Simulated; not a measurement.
# NiAu3: the cost of one run

Computed with an electronic-structure code (DFT PBEsol, scalar-relativistic, plane waves, PAW, unless a step's input says otherwise).

1 further run of the same task is left out (set aside as unsound or not needed). Runs told in other sessions of the task aren't counted.

## 1. The starting structure

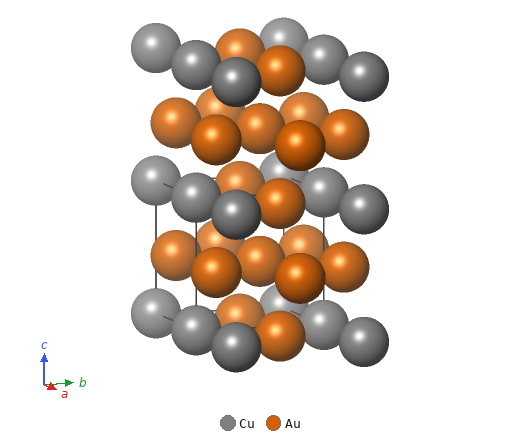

The starting structure, seen slightly off an axis (copper grey, gold orange). 2×1×2 cells are drawn. Atoms on the faces are drawn again on the opposite ones.

Structure file:

```cif
data_structure
_symmetry_space_group_name_H-M 'Pm-3m'
_symmetry_Int_Tables_number 221
_cell_length_a 3.9743
_cell_length_b 3.9743
_cell_length_c 3.9743
_cell_angle_alpha 90.000
_cell_angle_beta 90.000
_cell_angle_gamma 90.000
_cell_volume 62.77
loop_
_atom_site_label
_atom_site_type_symbol
_atom_site_symmetry_multiplicity
_atom_site_Wyckoff_symbol
_atom_site_fract_x
_atom_site_fract_y
_atom_site_fract_z
_atom_site_occupancy
Cu1 Cu 1 a 0.00000 0.00000 0.00000 1
Au1 Au 3 c 0.00000 0.50000 0.50000 1
```

It is the result of an earlier relaxation at this level (volume 15.69 Å³/atom; gap on the mesh: none (metal)).

## 2. Cu → Ni: the starting cell

NiAu3 starts from the relaxed positions of CuAu3, with all lengths scaled by 0.990, a guess from tabulated radii. Atoms that may carry a moment start with parallel spins.

## 3. Probe: one point at the start (NiAu3)

input.yaml

```yaml
crystal:
  lattice:
    - [3.9344593034, 0.0, 0.0]
    - [0.0, 3.9344593034, 0.0]
    - [0.0, 0.0, 3.9344593034]
  atoms:
    - { symbol: Ni, position: [0.0, 0.0, 0.0], spin: 2.0 }
    - { symbol: Au, position: [0.0, 0.5, 0.5] }
    - { symbol: Au, position: [0.5, 0.0, 0.5] }
    - { symbol: Au, position: [0.5, 0.5, 0.0] }
basis:
  ecutwfc: 420
kpoints:
  mp_grid: { grid: [4, 4, 4] }
hamiltonian:
  xc: pbesol
scf:
  occupations: { method: gaussian, width: 0.1 }
  lower_state_search: "off"
output:
  forces: true
  stress: true
  eigenvalues: true
  populations: true
magnetization:
  spin_polarized: true
```

Run with:

```bash
$ dft run input.yaml --threads 1 --pin off --max-ram 2560MiB --backend cpu --events-out ev --progress --plain --runs-dir out
```

**Question.** How long does this run take on 1 thread of Arm Neoverse V2, shared host, and how much memory does it need?

About 6.3 s, with a peak of 0.33 GiB.
